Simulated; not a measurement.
# Single-point calculation, with input and output: CH4BSi

CH4BSi, multiplicity 2, computed with UKS B3LYP-D4/def2-TZVPP.

The geometry is a minimum found at another level. The geometry comes from this level: PBE0-D4/def2-TZVP.

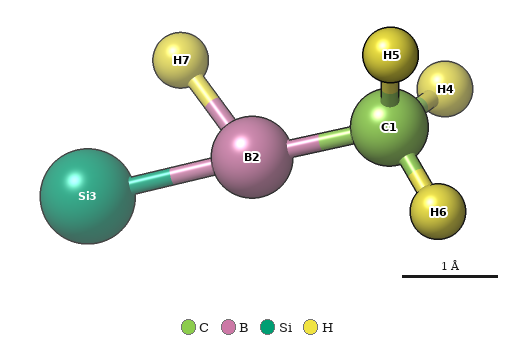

Fig. 1: The structure (ball-and-stick view, seen at a tilt; atoms are numbered from 1 in the order of the input).

## Key numbers

| quantity | value |
| --- | --- |
| outcome | converged |
| total energy | −9655.3238 eV |
| mean-field energy | −9655.1440 eV |
| dispersion energy | −0.1798 eV |
| ⟨S²⟩ | 0.754 |
| SCF solution under orbital rotations | stable |
| hardware | 2 threads of Arm Neoverse V2, 23 GiB of memory available, shared host |
| wall time | 4.2 s (CPU time 8.1 s) |
| peak memory | 0.32 GiB |

## Input
```yaml
crystal:
  periodic: [false, false, false]
  atoms:
    - {symbol: C, position_ang: [-0.601829, 0.582939, -0.210157]}
    - {symbol: B, position_ang: [0.368094, -0.610266, -0.080744]}
    - {symbol: Si, position_ang: [1.518293, -2.056721, 0.046934]}
    - {symbol: H, position_ang: [-1.218166, 0.687485, 0.689399]}
    - {symbol: H, position_ang: [-0.053678, 1.524158, -0.326750]}
    - {symbol: H, position_ang: [-1.268739, 0.470135, -1.067193]}
    - {symbol: H, position_ang: [1.256026, -0.597729, 0.948510]}
basis:
  gaussian: {orbitals: def2-TZVPP}
magnetization: {spin_polarized: true, initial_magnetization: 1}
hamiltonian: {xc: {name: B3LYP}, dispersion: d4}
```

Run as:
```bash
dft run in.yaml --threads 2 --pin off --events-out ev --progress --plain --max-ram 4352MiB
```

## Output
```
Functional definition: B3LYP
  name "B3LYP"
  cite "Stephens, Devlin, Chabalowski & Frisch, J. Phys. Chem. 98, 11623 (1994) doi:10.1021/j100096a001"
  cite "Becke, Phys. Rev. A 38, 3098 (1988) doi:10.1103/PhysRevA.38.3098"
  cite "Lee, Yang & Parr, Phys. Rev. B 37, 785 (1988) doi:10.1103/PhysRevB.37.785"
  cite "Vosko, Wilk & Nusair, Can. J. Phys. 58, 1200 (1980) doi:10.1139/p80-159"
  parameter a0 = 0.2
  parameter ax = 0.72
  parameter ac = 0.81
  exchange = (1 - a0 - ax)*slater_x + ax*b88_x + a0*exact_x
  correlation = (1 - ac)*vwn_rpa_c + ac*lyp_c
876 factors; their error is unknown
mean field evaluation 1: about -9646.1838 eV, gradient 4.1e1 eV
mean field evaluation 2: about -9611.7736 eV, gradient 7.3e1 eV
mean field evaluation 4: about -9654.9781 eV, gradient 5.6e0 eV
mean field evaluation 8: about -9655.1418 eV, gradient 1.5e-1 eV
mean field evaluation 16: about -9655.1438 eV, gradient 5.1e-4 eV
mean field -9655.14375616 eV, -354.8199885475 hartree, gradient 1.3e-5 eV, S^2 0.753633; 2 other end points of the search recorded, 0 dependent functions left out
reference -9655.14399332 eV, -354.8199972628 hartree; 15, 14 occupied and 145, 146 virtual orbitals, 876 factors
Total energy: -9655.32376165 eV, -354.8266036272 hartree
```
